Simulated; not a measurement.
# C2H7NSi: one molecule under many settings, part 2 of 2

Gaussian basis; the settings change from run to run. The steps go on from the part before.

### Step 8. PBEsol/6-31++G**

Set apart from the defaults: D4 dispersion.

in.yaml reads:

```yaml
crystal:
  periodic: [false, false, false]
  atoms:
    - {symbol: N, position_ang: [-1.218276, 1.435004, 1.158638]}
    - {symbol: C, position_ang: [-0.219396, 0.714519, 0.564824]}
    - {symbol: C, position_ang: [-0.363302, -0.355312, -0.233933]}
    - {symbol: Si, position_ang: [1.082743, -1.278642, -0.887586]}
    - {symbol: H, position_ang: [-2.156817, 1.302541, 0.821530]}
    - {symbol: H, position_ang: [-1.007857, 2.365615, 1.471164]}
    - {symbol: H, position_ang: [0.776336, 1.060366, 0.834432]}
    - {symbol: H, position_ang: [-1.373985, -0.677249, -0.483518]}
    - {symbol: H, position_ang: [1.107943, -2.701049, -0.440209]}
    - {symbol: H, position_ang: [2.326678, -0.613395, -0.406367]}
    - {symbol: H, position_ang: [1.111432, -1.309399, -2.378275]}
basis:
  gaussian: {orbitals: "6-31++G**"}
hamiltonian: {xc: {name: PBEsol}, dispersion: d4}
```

Launch:

```
> dft run in.yaml --threads 2 --pin off --events-out ev --progress --plain --max-ram 4352MiB
```

The program printed:

```text
Functional definition: PBEsol
  name "PBEsol"
  cite "Perdew et al., Phys. Rev. Lett. 100, 136406 (2008) doi:10.1103/PhysRevLett.100.136406"
  cite "Perdew, Burke & Ernzerhof, Phys. Rev. Lett. 77, 3865 (1996) doi:10.1103/PhysRevLett.77.3865"
  parent pbesol
  exchange = pbesol_x
  correlation = pbesol_c
1255 factors; their error is unknown
mean field evaluation 1: about -11502.2972 eV, gradient 7.5e1 eV
mean field evaluation 2: about -11444.7277 eV, gradient 1.4e2 eV
mean field evaluation 4: about -11515.8572 eV, gradient 9.7e0 eV
mean field evaluation 8: about -11516.0779 eV, gradient 8.2e-2 eV
mean field evaluation 16: about -11516.0181 eV, gradient 3.6e-5 eV
mean field -11516.01812855 eV, -423.2058603869 hartree, gradient 3.6e-5 eV, S^2 0.000000; 0 other end points of the search recorded, 0 dependent functions left out
reference -11516.01822151 eV, -423.2058638031 hartree; 20, 20 occupied and 102, 102 virtual orbitals, 1255 factors
Total energy: -11516.08341079 eV, -423.2082594648 hartree
```

Run time: 1.6 s. Hardware: 2 threads of Arm Neoverse V2, shared host.

### Step 9. revPBE/pcseg-2

Set apart from the defaults: high accuracy, the search for lower states set to full.

Edit in.yaml of step 8 so:

```diff
@@ -15,3 +15,5 @@
 basis:
-  gaussian: {orbitals: "6-31++G**"}
-hamiltonian: {xc: {name: PBEsol}, dispersion: d4}
+  gaussian: {orbitals: pcseg-2}
+hamiltonian: {xc: {name: revPBE}}
+accuracy: high
+scf: {lower_state_search: full}
```

The command is unchanged.

The program printed:

```text
Functional definition: revPBE
  name "revPBE"
  cite "Zhang & Yang, Phys. Rev. Lett. 80, 890 (1998) doi:10.1103/PhysRevLett.80.890"
  cite "Perdew, Burke & Ernzerhof, Phys. Rev. Lett. 77, 3865 (1996) doi:10.1103/PhysRevLett.77.3865"
  parameter kappa = 1.245
  parameter beta = 0.06672455060314922
  exchange = pbe_x(kappa = kappa, mu = beta*pi^2/3)
  correlation = pbe_c(beta = beta)
4102 factors; integrals over basis functions are off by at most 2.5e-8 eV
mean field evaluation 1: about -11541.5918 eV, gradient 7.5e1 eV
mean field evaluation 2: about -11541.5841 eV, gradient 7.5e1 eV
mean field evaluation 4: about -11553.5588 eV, gradient 1.6e1 eV
mean field evaluation 8: about -11554.3759 eV, gradient 3.7e-1 eV
mean field evaluation 16: about -11554.3736 eV, gradient 1.6e-4 eV
mean field -11554.37362688 eV, -424.6153989520 hartree, gradient 4.1e-8 eV, S^2 0.000000; 0 other end points of the search recorded, 0 dependent functions left out
reference -11554.37363304 eV, -424.6153991784 hartree; 20, 20 occupied and 202, 202 virtual orbitals, 4102 factors
Total energy: -11554.37363304 eV, -424.6153991784 hartree
```

It took 15 s on 2 threads of Arm Neoverse V2, shared host; peak memory 1.2 GiB.

### Step 10. wB97X-V/6-31++G**

This run has high accuracy.

Edit in.yaml of step 9 so:

```diff
@@ -15,5 +15,4 @@
 basis:
-  gaussian: {orbitals: pcseg-2}
-hamiltonian: {xc: {name: revPBE}}
+  gaussian: {orbitals: "6-31++G**"}
+hamiltonian: {xc: {name: wB97X-V}}
 accuracy: high
-scf: {lower_state_search: full}
```

Same command.

The program printed:

```text
Functional definition: wB97X-V
  name "wB97X-V"
  cite "Mardirossian & Head-Gordon, Phys. Chem. Chem. Phys. 16, 9904 (2014) doi:10.1039/C3CP54374A"
  cite "Becke, J. Chem. Phys. 107, 8554 (1997) doi:10.1063/1.475007"
  cite "Vydrov & Van Voorhis, J. Chem. Phys. 133, 244103 (2010) doi:10.1063/1.3521275"
  parameter omega = 0.3/bohr
  parameter cx = 0.167
  parameter cx1 = 0.603
  parameter cx2 = 1.194
  parameter css0 = 0.556
  parameter css1 = -0.257
  parameter cos0 = 1.219
  parameter cos1 = -1.850
  parameter b = 6.0
  parameter c = 0.01
  exchange = spin_sum(e_x_unif_sr(omega)*poly(b97_u_x, 1 - cx, cx1, cx2)) + cx*exact_x_sr(omega) + exact_x_lr(omega)
  correlation = spin_sum(e_c_pw_same_spin*poly(b97_u_same, css0, css1))
      + integral(e_c_pw_opposite_spin*poly(b97_u_opposite, cos0, cos1)) + vv10(b, c)
2661 factors; integrals over basis functions are off by at most 3.9e-9 eV
520 factors; integrals over basis functions are off by at most 2.2e-9 eV
mean field evaluation 1: about -11547.3645 eV, gradient 4.8e1 eV
mean field evaluation 2: about -11549.6623 eV, gradient 3.6e1 eV
mean field evaluation 4: about -11552.5463 eV, gradient 1.7e0 eV
mean field evaluation 8: about -11552.6480 eV, gradient 6.2e-2 eV
mean field evaluation 16: about -11552.6480 eV, gradient 2.7e-5 eV
mean field -11552.64800172 eV, -424.5519833970 hartree, gradient 5.8e-8 eV, S^2 0.000000; 0 other end points of the search recorded, 0 dependent functions left out
reference -11552.64800135 eV, -424.5519833837 hartree; 20, 20 occupied and 102, 102 virtual orbitals, 2661 factors
Total energy: -11552.64800135 eV, -424.5519833837 hartree
```

Wall time 41 s (2 threads of Arm Neoverse V2, shared host); peak memory 0.77 GiB.

### Step 11. The runs in one table

| level | charge | multiplicity | geometry | functions | energy (eV) | time |
| --- | --- | --- | --- | --- | --- | --- |
| wB97/def2-TZVPP | 0 | 1 | relaxed | 233 | -11555.930 | 8 s |
| B3LYP/cc-pVTZ-DK | 0 | 1 | shaken | 222 | -11573.300 | 3.4 s |
| wB97/aug-pcseg-2 | 0 | 1 | relaxed | 349 | -11572.613 | 20 s |
| r2SCANh/def2-TZVPP | 0 | 1 | shaken, point charge | 233 | -11544.805 | 4.8 s |
| B2PLYP/x2c-TZVPPall | 0 | 1 | relaxed | 233 | -11568.490 | 17 s |
| wB97X/aug-cc-pVTZ | 0 | 1 | shaken | 349 | -11555.520 | 13 s |
| PBEsol/6-31++G** | 0 | 1 | relaxed | 122 | -11516.083 | 1.6 s |
| revPBE/pcseg-2 | 0 | 1 | relaxed | 222 | -11554.374 | 15 s |
| wB97X-V/6-31++G** | 0 | 1 | relaxed | 122 | -11552.648 | 41 s |

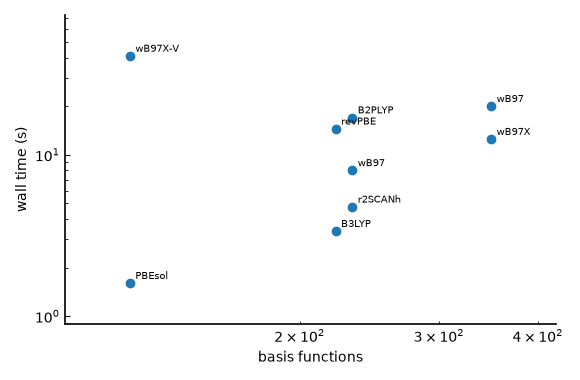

Wall time against the number of basis functions (shared host).

### Step 12. Summary of results

The summary covers parts 1 to 2.

```
                                         quantity                    value
                                             runs                        9
                                         quickest  PBEsol/6-31++G**, 1.6 s
                                          slowest  wB97X-V/6-31++G**, 41 s
spread of total energies, same state and geometry                  56.5 eV
                  dipole, same state and geometry           2.93 to 3.02 D
```

**Reading.** Run time spans a factor of 26, from PBEsol/6-31++G** to wB97X-V/6-31++G**. The jobs differ in tasks and options as well as level. Total energies at one charge and spin differ by 57 eV between levels, so only differences within one level mean anything. Some of these runs are scalar-relativistic and others not, which shifts the totals of all-electron atoms past neon by eV; core potentials, where a basis has them, take the core out of the total altogether. At the PBE0-D4/def2-TZVP geometry and in the same state, runs without warnings or point charges leave forces up to 0.44 eV/Å (wB97/aug-pcseg-2), against 16.3 eV/Å where the atoms were moved. At that geometry and state the dipole changes by 3 % between the lowest and highest value.
